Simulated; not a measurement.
# Phonons of NaH (Fm-3m) against volume, part 2 of 2

Does NaH (Fm-3m) expand much on heating, by its phonons?

DFT PBEsol, scalar-relativistic, plane waves, PAW; PAW set soft_1.

So far, highest frequency on the path or at a solved wavevector (cm⁻¹): step 2 (response at finite wavevector) 892; step 4 (phonons at the other volume, volume ratio 0.97) 912.

## Step 5: Relaxing at another volume, volume ratio 1.03

The volume is scaled by 1.03 and held; symmetry leaves nothing to relax, so this is a single point. The modes can then be followed against volume.

File input.yaml:

```yaml
crystal:
  lattice:
    - [0.0, 2.4193865067, 2.4193865067]
    - [2.4193865067, 0.0, 2.4193865067]
    - [2.4193865067, 2.4193865067, 0.0]
  atoms:
    - { symbol: Na, position: [0.0, 0.0, 0.0] }
    - { symbol: H, position: [0.5, 0.5, 0.5] }
kpoints:
  mp_grid: { grid: [8, 8, 8] }
hamiltonian:
  xc: pbesol
  pseudopotentials: { kind: paw, paw: { folder: soft_1 }, xc_functional: pbe }
scf:
  occupations: { method: fixed }
output:
  forces: true
  stress: true
  eigenvalues: true
```

Run with:

```sh
$ dft run input.yaml --threads 4 --pin off --max-ram 10240MiB --backend cpu --events-out ev --progress --plain --runs-dir out
```

Numbers of over 12 decimals in the logs are rounded to 6 here.

The program printed:

```text
[...]
Crystal: 2 atoms, lattice volume = 28.323 Å³
Basis set: ecut = 420 eV, 537 PW (Γ), exchange–correlation on 48×48×48 points (8 copies of the dense FFT grid, shifted against one another)
Bands: 9, of which v1, the nominal top of the filled ones, is band 5 counted from 1 (4 counted from 0)
Symmetry: 48 space group operations
[...]
k-points: 29 of 512
[...]
Free energy (F): -1491.909628 eV
[...]
Internal energy: -1491.909628 eV  (E = F + TS)
E sigma→0 (E₀):  -1491.909628 eV
Fermi energy:    0.741669 eV
[...]
--- Stress (GPa, compression-positive) ---
       -0.665491      -0.000000       0.000000
        0.000000      -0.665491      -0.000000
        0.000000      -0.000000      -0.665491
  P = ⅓ Tr σ = -0.6655 GPa (-6.655 kbar)
--- Band table (eV; the first three rows and the last of 29) ---
[...]
[key lines of the parts left out:]
SCF converged after 6 iterations
```

The job ended after 0.35 s (4 threads of Arm Neoverse V1, shared host; peak memory 0.24 GiB; 0.85 s of CPU time).

This step gave:

```yaml
pressure: -0.6655 GPa
gap_on_the_k_mesh: 3.562 eV
volume_per_atom: 14.16 Å³
direct_gap_on_mesh: 4.457 eV
```

The run ends at a pressure of -0.67 GPa.

## Step 6: Phonons at the other volume, volume ratio 1.03

The phonons are repeated at this volume on the same k and q meshes.

input.yaml, the sections that differ from step 5:

```yaml
output:
  eigenvalues: true
phonons:
  method: dfpt
  dielectric: true
  rigid_motions: translations
  qmesh: [4, 4, 4]
  temperatures: { t_max: 1000, t_step: 50 }
  qpath:
    path:
      - [[0.0, 0.0, 0.0], [0.5, 0.0, 0.5], [0.625, 0.25, 0.625]]
      - [[0.375, 0.375, 0.75], [0.0, 0.0, 0.0], [0.5, 0.5, 0.5], [0.5, 0.25, 0.75], [0.5, 0.0, 0.5]]
    npoints: 10
# crystal, kpoints, hamiltonian, scf: as in step 5
```

The program printed:

```text
[...]
Crystal: 2 atoms, lattice volume = 28.323 Å³
Basis set: ecut = 420 eV, 537 PW (Γ), exchange–correlation on 48×48×48 points (8 copies of the dense FFT grid, shifted against one another)
Bands: 9, of which v1, the nominal top of the filled ones, is band 5 counted from 1 (4 counted from 0)
Symmetry: 48 space group operations
k-points: 59 of 512 (irreducible under 8 space group operations, time reversal used)
[...]
optical modes at Γ + LO–TO along q̂ = [0.0000, 1.0000, 0.0000]:
      ω (cm⁻¹)  modes    IR ((D/Å)²/amu)
        490.54      2            44.7597
        871.81      1            22.3799
  optical modes at Γ + LO–TO along q̂ = [0.0000, 0.0000, 1.0000]:
      ω (cm⁻¹)  modes    IR ((D/Å)²/amu)
        490.54      2            44.7597
        871.81      1            22.3799
--- Phonons (arbitrary-q DFPT): 8 irreducible q on the 4×4×4 mesh ---
[...]
interpolated dispersion: 63 rows × 6 modes
[...]
[key lines of the parts left out:]
SCF converged after 7 iterations
Free energy (F): -1491.909628 eV
Fermi energy:    0.741691 eV
```

It took 26 s on 4 threads; peak memory 0.55 GiB; 95 s of CPU time.

Numbers from this step:

| Item | Value |
| --- | --- |
| sum-rule residual before enforcement | 1.88e-4 eV/Å² |
| miss of the charge sum rule | 7.25e-5 e |
| estimated error of the dielectric tensor | 0.006855 |
| estimated error of the Born charges | 0.009537 e |
| highest frequency on the path or at a solved wavevector | 871.8 cm⁻¹ |
| mean frequency | 414.4 cm⁻¹ |
| Debye temperature (second moment) | 929 K |
| logarithmic mean frequency | 308.4 cm⁻¹ |
| highest optical mode at the zone centre (no LO-TO term) | 490.5 cm⁻¹ |
| lowest optical zone-centre mode | 490.5 cm⁻¹ |
| mean high-frequency dielectric constant | 3.244 |
| largest Born charge (third of the trace) | 0.9679 e |
| mean static dielectric constant | 10.25 |
| top of the zone-centre spectrum with the field | 871.8 cm⁻¹ |
| lowest mode on the q mesh (acoustic modes at Γ apart) | 88.72 cm⁻¹ |
| zero-point energy per atom | 77.07 meV |

The highest optical mode at the zone centre (no LO-TO term) is 490.5 cm⁻¹, -29.1 cm⁻¹ against the base run.

## Step 7: Grüneisen parameters

The Grüneisen parameter of a mode is minus the logarithmic change of its frequency with volume, −d ln ω / d ln V; weighted by heat capacity it gives the expansion.

Numbers from this step:

```yaml
bulk_modulus: 24.1 GPa
```

The phonon branches at the labelled points (cm⁻¹):

```tsv
point	branch 1	branch 2	branch 3	branch 4	branch 5	branch 6
Γ	0	0	0	520	520	892
X	140	140	205	680	680	838
U	138	176	192	646	750	795
jump to K	138	176	192	646	750	795
Γ	0	0	0	520	520	892
L	124	124	239	586	586	876
W	154	180	180	685	762	762
X	140	140	205	680	680	838
```

The same for volume x 0.97:

```tsv
point	branch 1	branch 2	branch 3	branch 4	branch 5	branch 6
Γ	0	0	0	550	550	912
X	143	143	214	706	706	859
U	142	182	200	672	774	818
K	142	182	200	672	774	818
Γ	0	0	0	550	550	912
L	130	130	246	613	613	897
W	160	186	186	709	785	785
X	143	143	214	706	706	859
```

The same for volume x 1.03:

```tsv
point	branch 1	branch 2	branch 3	branch 4	branch 5	branch 6
Γ	0	0	0	490	490	872
X	136	136	196	655	655	817
U	133	171	184	621	728	774
K	133	171	184	621	728	774
Γ	0	0	0	490	490	872
L	119	119	234	559	559	856
W	149	173	173	661	740	740
X	136	136	196	655	655	817
```

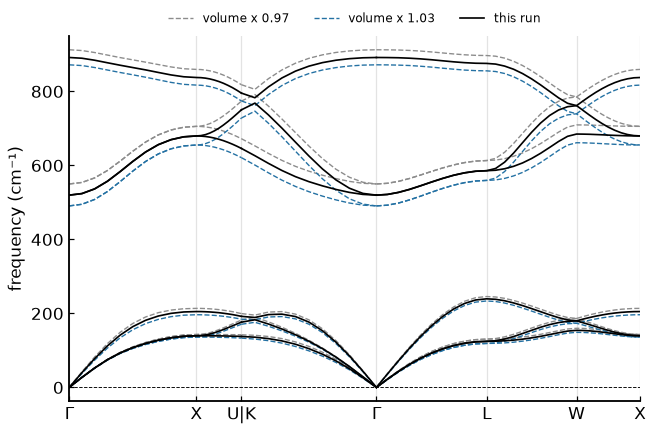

Phonon branches along the path; dashed: volume x 0.97 and volume x 1.03.

Mode Grueneisen parameter -dln(w)/dln(V), modes matched by rank; at Γ the acoustic branches take the value of a neighbouring point of the path. Mode grüneisen parameters along the path, in :

```tsv
point	branch 1	branch 2	branch 3	branch 4	branch 5	branch 6
Γ	0.18	0.18	1.84	1.90	1.90	0.76
X	0.82	0.82	1.40	1.23	1.23	0.84
U	1.09	1.07	1.31	1.32	1.02	0.92
jump to K	1.09	1.07	1.31	1.32	1.02	0.92
Γ	1.91	0.17	1.07	1.90	1.90	0.76
L	1.57	1.57	0.83	1.53	1.53	0.79
W	1.19	1.21	1.21	1.17	0.99	0.99
X	0.82	0.82	1.40	1.23	1.23	0.84
```

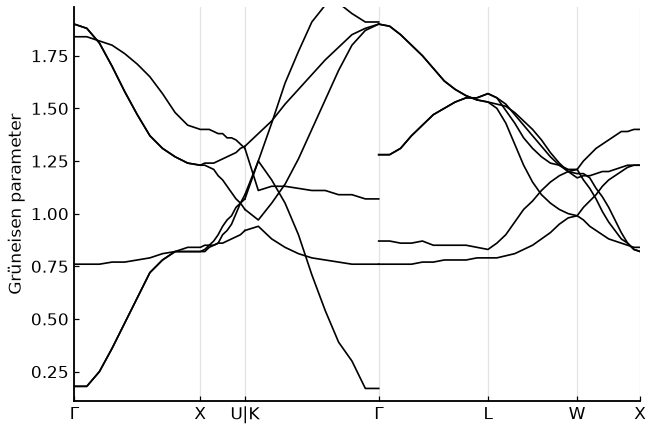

Mode grüneisen parameters along the path.

(dS/dlnV)/C_V. Table of thermodynamic Grueneisen parameter by temperature:

```tsv
temperature (K)	thermodynamic Grueneisen parameter
50	1.20
100	1.20
150	1.21
200	1.21
250	1.21
300	1.21
350	1.21
400	1.20
450	1.20
500	1.2
550	1.20
600	1.20
650	1.20
700	1.20
750	1.19
800	1.19
850	1.19
900	1.19
950	1.19
1000	1.19
```

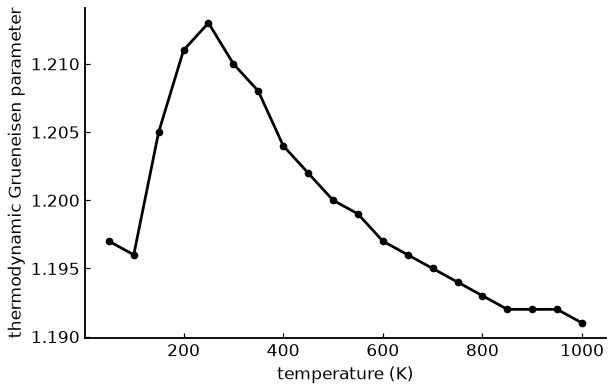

Thermodynamic Grueneisen parameter, plotted against temperature.

Gamma C_V/(B V) at the static volume. Volume expansion against temperature:

```tsv
temperature (K)	volume expansion (1e-6/K)
50	21.0
100	51.4
150	67.8
200	81.7
250	94.1
300	104
350	112
400	119
450	123
500	127
550	131
600	133
650	135
700	137
750	138
800	139
850	140
900	141
950	142
1000	142
```

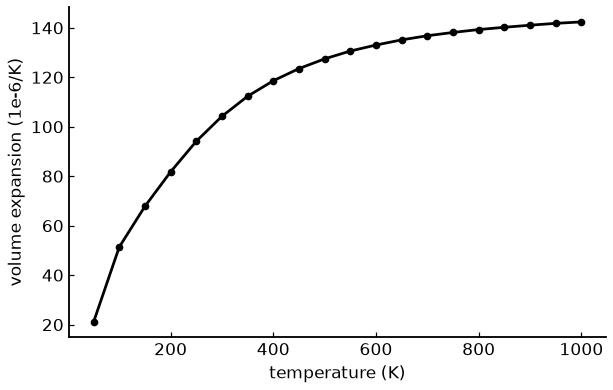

Volume expansion, plotted against temperature.

## Step 8: Summary of results

| Item | Value |
| --- | --- |
| bulk modulus | 24.1 GPa |
| gap deformation potential | -1.55 eV |
| thermodynamic Grüneisen parameter at 300 K | 1.21 |
| volume expansion at 300 K, estimated | 104.2 × 10⁻⁶ K⁻¹ |

**Reading.** By this estimate the volume grows by 104 × 10⁻⁶ per kelvin at 300 K. Without the field, the highest optical mode at Γ goes from 550 to 491 cm⁻¹ as the cell grows, a Grüneisen parameter of 1.90. Mode parameters on the path run from 0.17 to 2, with a median of 1.2. Branches are matched by rank, so values near crossings are rough. The expansion is the Grüneisen estimate at the static volume, with the static bulk modulus. The PAW files were made for PBE and serve the other functionals too.

[Logs are printed without paths, hosts, clocks, repeated set-up lines and the standing remarks that a program may print on its own settings, such as how far it seeks lower states.]

[Hosts, paths, dates, database ids (printed as entryN), source tags and the programs' standing remarks are cut or masked in the printed files.]
